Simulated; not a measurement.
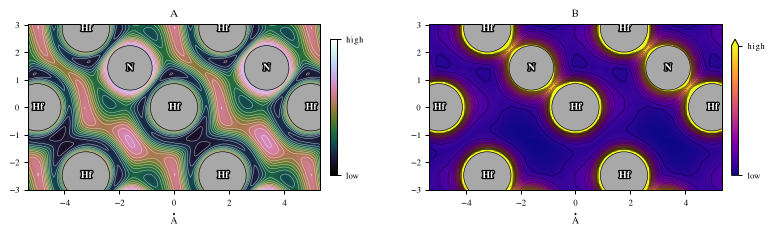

Hf2N: 2 fields on the (001) plane of the conventional cell, with unlabelled colour scales. Grey discs cover the atomic cores.

Space group Pnnm; a point of a scan over the structure, not its minimum; a structure from a database of computed crystals, not necessarily the ambient phase; changed on purpose from its base cell (mode 4 frozen in at +0.206 Å, normal strain along x -0.0700); not relaxed (largest force 0.6 eV/Å); computed pressure about 16 GPa in this cell; PAW files of the earlier set (soft_1).

The calculation used DFT PBE, scalar-relativistic, plane waves, PAW.

**The panels show electron localisation function and valence pseudo-density in some order. Assign them.**

Panel A: electron localisation function. Panel B: valence pseudo-density. From the grid: Hf–N (2.15 Å): the density is about 0.63 e/Å³ at the midpoint; the ELF peaks at about 0.80 in the valence shell of N, 0.6 Å from its nucleus, and drops to about 0.20 between the two atoms: no localised pair shows between them. Hf–Hf (3.05 Å): the density is about 0.19 e/Å³ at the midpoint; the ELF is about 0.10 at the midpoint; no shared electron pair shows on this line.

Run time: the PBE single point behind this (6 atoms in its input) took 35 s of wall time on 4 threads of Intel Xeon Platinum 8259CL (Skylake/Cascade Lake), with a peak memory of 1.2 GiB. Launch command: `dft run input.yaml --threads 4 --pin off --max-ram 8192MiB --backend cpu --events-out ev --progress --plain --runs-dir out`. The host was shared with other jobs. The program was a development build.
